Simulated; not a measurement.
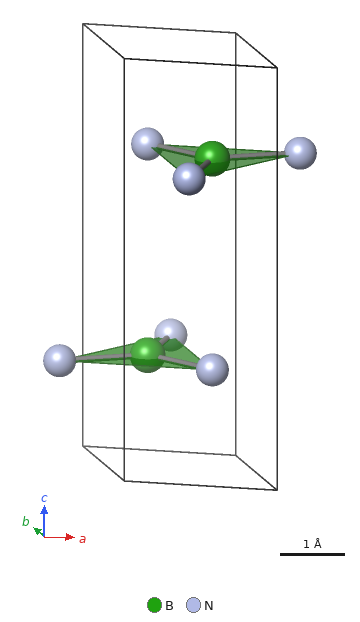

Fig. 1: The structure (polyhedral view of the cell of the calculation, seen slightly off an axis; polyhedra are completed across the faces of the cell).

# Run report: BN, single-point calculation

The run: single-point calculation of BN (4 atoms in the cell). Method and program: DFT, r2SCAN, PAW with the program's default frozen-core files, scalar-relativistic; levels and slopes on a fine mesh, no spin polarisation.

The structure derives from an entry of the Crystallography Open Database.

The input
```yaml
crystal:
  lattice:
    - [2.50094017496, 0.0, 0.0]
    - [-1.25047008748, 2.16587772486, 0.0]
    - [0.0, 0.0, 6.87211936304]
  atoms:
    - { symbol: B, position: [0.333333333333, 0.666666666667, 0.25] }
    - { symbol: B, position: [0.666666666667, 0.333333333333, 0.75] }
    - { symbol: "N", position: [0.333333333333, 0.666666666667, 0.75] }
    - { symbol: "N", position: [0.666666666667, 0.333333333333, 0.25] }
kpoints:
  mp_grid: { grid: [10, 10, 4] }
scf:
  occupations: { method: fixed }
hamiltonian:
  xc: r2scan
  pseudopotentials: { kind: paw }
output:
  forces: true
  stress: true
  eigenvalues: true
  eigenstates:
    nscf_kmesh: { grid: [16, 16, 6] }
    de_dk: true
    e_range: [-9, 14.8542377201]
checkpoint:
  write: ck
  write_wavefunctions: false
```

Run on 1 thread of Arm Neoverse V1, 24 GiB of memory available, shared host.

Launch command:
```bash
dft run input.yaml --threads 1 --pin off --max-ram 3072MiB --backend cpu --events-out ev --progress --plain --runs-dir out
```

What the program printed
```
Engine: dft, aarch64-unknown-linux-gnu
Pseudopotentials: kind: paw
Pseudopotential: B, paw, valence charge 3, recommended cutoff 500 eV (meta_gga), B.paw
Pseudopotential: N, paw, valence charge 5, recommended cutoff 500 eV (meta_gga), N.paw
Functional definition: r2SCAN
  parameter k0 = 0.174
  parameter k1 = 0.065
  parameter a1 = 4.9479
  exchange = r2scan_x(k0 = k0, k1 = k1, a1 = a1)
  correlation = r2scan_c
Crystal: 4 atoms, lattice volume = 37.224 Å³
Basis set: ecut = 500 eV, 979 PW (Γ), exchange–correlation on 80×80×216 points (64 copies of the dense FFT grid, shifted against one another)
Bands: 12, of which v1, the nominal top of the filled ones, is band 8 counted from 1 (7 counted from 0)
Symmetry: 24 space group operations
Space group: P63/mmc (ITA 194), of the structure as read, at distance tolerance 3.3e-5 Å
k-points: 42 of 400
Non-local potential: B, projectors of the file, l = 0: 2, l = 1: 2, l = 2: 1
Non-local potential: N, projectors of the file, l = 0: 2, l = 1: 2, l = 2: 1
PAW form: soft (Blöchl's): semilocal exchange-correlation on the pseudo side does not see the compensation charge
PAW frozen core: B, regenerated for the run's functional (the file was generated under x = pbe(κ = 0.804, μ = 0.2195149727645171), c = pbe(β = 0.06672455060314922))
PAW frozen core: N, regenerated for the run's functional (the file was generated under x = pbe(κ = 0.804, μ = 0.2195149727645171), c = pbe(β = 0.06672455060314922))
PAW one-centre angular grid: B, 302 points (default); XC on 160 Gauss nodes
PAW one-centre angular grid: N, 302 points (default); XC on 160 Gauss nodes
Initial density: superposition of atomic densities (neutral atoms: chi_scale 0, normalization atom), corrected by the library's trained network
Initial wavefunctions: pseudopotential atomic-orbital guess
Functional: x = r2scan, c = r2scan; τ floored in thin density (d = 2e-4 eV/Å³)
SCF iter   1: F=—  HF=-1088.118466 eV  |F-HF|=—  |Δ(HF+E_count)|=         —  Δρ=8.42e-3  dr2=1.91e-2  dr2_τ=6.92e-1  ethr=1.77e-3  ⟨swp⟩=5.3  Hψ=2759  notcnv=0  defer=76
preconditioner: auto → none  [insulator: Δε(μ)=4.892 eV  Ē_g=16.802 eV  n_scr=4 (ndim 8)  ℏωp=24.3 eV  f_vac=0.037  ε∞_Penn≈3.1]
SCF iter   2: F=—  HF=-1088.249507 eV  |F-HF|=—  |Δ(HF+E_count)|=   1.31e-1  Δρ=5.04e-3  dr2=4.17e-3  dr2_τ=2.94e-4  ethr=1.20e-4  ⟨swp⟩=2.1  Hψ=1266  notcnv=0  defer=84
SCF iter   3: F=—  HF=-1088.249268 eV  |F-HF|=—  |Δ(HF+E_count)|=   2.39e-4  Δρ=8.75e-4  dr2=2.21e-4  dr2_τ=1.07e-4  ethr=2.60e-5  ⟨swp⟩=3.0  Hψ=925  notcnv=0  defer=84
SCF iter   4: F=—  HF=-1088.249242 eV  |F-HF|=—  |Δ(HF+E_count)|=   2.54e-5  Δρ=2.92e-4  dr2=2.30e-5  dr2_τ=1.96e-6  ethr=1.38e-6  ⟨swp⟩=2.0  Hψ=852  notcnv=0  defer=84
SCF iter   5: F=—  HF=-1088.249236 eV  |F-HF|=—  |Δ(HF+E_count)|=   6.56e-6  Δρ=1.05e-4  dr2=2.41e-6  dr2_τ=2.49e-7  ethr=1.44e-7  ⟨swp⟩=2.0  Hψ=814  notcnv=0  defer=35
SCF iter   6: F=—  HF=-1088.249237 eV  |F-HF|=—  |Δ(HF+E_count)|=   1.55e-6  Δρ=4.19e-5  dr2=4.37e-7  dr2_τ=9.67e-9  ethr=1.50e-8  ⟨swp⟩=2.0  Hψ=749  notcnv=0  defer=6
SCF iter   7: F=—  HF=-1088.249236 eV  |F-HF|=—  |Δ(HF+E_count)|=   1.23e-6  Δρ=5.51e-6  dr2=5.79e-9  dr2_τ=3.92e-10  ethr=2.73e-9  ⟨swp⟩=2.7  Hψ=875  notcnv=0  defer=2
SCF iter   8: F=—  HF=-1088.249236 eV  |F-HF|=—  |Δ(HF+E_count)|=   1.50e-9  Δρ=1.26e-6  dr2=3.40e-10  dr2_τ=7.86e-12  ethr=3.62e-11  ⟨swp⟩=2.2  Hψ=837  notcnv=0  defer=2
SCF iter   9: F=-1088.249236 eV  HF=-1088.249236 eV  |F-HF|=2.27e-13  |Δ(HF+E_count)|=  5.80e-11  Δρ=2.98e-8  dr2=1.16e-13  dr2_τ=4.09e-14  ethr=1.00e-12  ⟨swp⟩=5.8  Hψ=3225  notcnv=0
SCF 1 converged in 9 iterations: F = -1088.249236 eV  dr2 = 1.16e-13
  greatest PAW one-centre occupation: 0.805 electrons in one spin orbital (limit 2), on the N atom at site 3 (counted from 0), in its partial waves of l = 0
```

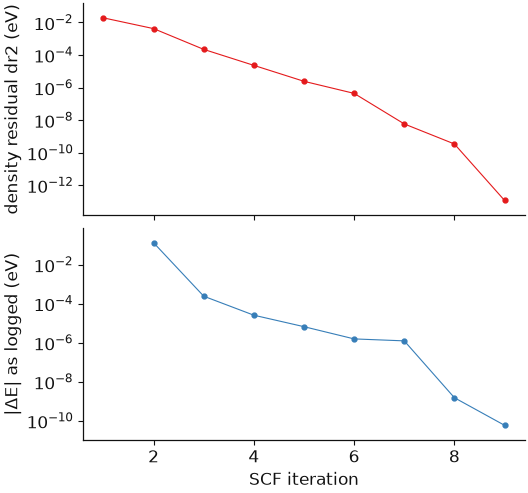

Fig. 2: Convergence of the self-consistent field: density residual dr2 and size of the energy change against the SCF iteration. The residual falls at every step.

```
NSCF: frozen V_eff on 120 k-points
SCF converged after 9 iterations
Free energy (F): -1088.249236 eV
Harris-Foulkes:  -1088.249236 eV  (|F-HF|=2.27e-13)
Internal energy: -1088.249236 eV  (E = F + TS)
E sigma→0 (E₀):  -1088.249236 eV
Fermi energy:    4.158533 eV
--- Per-component energies (eV) ---
  E_band       = -53.298646
  E_kinetic    = 367.304064
  E_local      = -728.121422  (includes V_loc(G=0)·N_el)
  E_nonlocal   = 114.139997
  E_hartree    = 239.194190
  E_xc         = -182.003557
  E_vxc        = -252.429130  (∫ρ·V_xc dr)
  E_paw        = -419.680365  (= ΣΔE_a)
  E_vpaw       = -47.053084  (= ΣTr[D̂ρ^β])
  E_aug_tail   = 0.000040  (compensation charges beyond the density's cutoff)
  E_vtau       = 14.472511  (kinetic-family band-sum trace: ∫τ·v_τ [+ j·A + Jᵃ·Aᵃ] dr)
  E_ewald      = -478.986170
  E_core_change = -0.096013  (= ΣΔE_core)
  E_smearing   = -0.000000  (= −TS)
  E_closure    = -0.000000  (closes the sum)
  Σ components = -1088.249236   (vs F -1088.249236, Δ=0.00e0)
--- Forces (eV/Å), atoms counted from 1 ---
  atom   1  B      0.00000000    -0.00000000    -0.00000000
  atom   2  B     -0.00000000     0.00000000     0.00000000
  atom   3  N     -0.00000000    -0.00000000    -0.00000000
  atom   4  N     -0.00000000     0.00000000     0.00000000
  max |Σ_I F_I| component: 7.86e-17 eV/Å
--- Stress (GPa, compression-positive) ---
       -0.018894       0.000000       0.000000
       -0.000000      -0.018894      -0.000000
        0.000000      -0.000000       0.042065
  P = ⅓ Tr σ = 0.0014 GPa (0.014 kbar)
--- Band table (eV; the first three rows and the last of 42) ---
  k-point 0: bands = ["-14.6412", "-14.4193", "-2.1204", "-0.2788", "2.7948", "2.7948", "2.8219", "2.8219", "9.5382", "14.7479", "16.5579", "16.5579"]
  k-point 1: bands = ["-14.6100", "-14.4531", "-1.8933", "-0.6059", "2.7987", "2.7987", "2.8179", "2.8179", "10.2007", "13.7157", "16.5722", "16.5722"]
  k-point 2: bands = ["-14.5328", "-14.5328", "-1.2970", "-1.2970", "2.8083", "2.8083", "2.8083", "2.8083", "11.8342", "11.8342", "16.6072", "16.6072"]
  k-point 41: bands = ["-10.8674", "-10.8674", "-4.1268", "-4.1268", "-2.9659", "-2.9659", "3.9537", "3.9537", "9.5983", "9.5983", "16.8195", "16.8195"]
--- Fermi surface from the table of eigenstates not read: on its mesh, or on one of the eight of every second point, the electrons fill whole bands (an insulator's do; a metal wants a denser output.eigenstates.nscf_kmesh) ---
```

Summary

- outcome: converged
- space group (tolerance 0.01 Å): P6₃/mmc (194)
- electrons treated: 16
- free energy: −1088.2492 eV
- Fermi energy: 4.159 eV
- gap on the k-point mesh: 4.87 eV
- pressure: 0.00 GPa
- largest force (length of the vector): under 0.001 eV/Å
- wall time: 8.7 s
- peak memory: 0.38 GiB
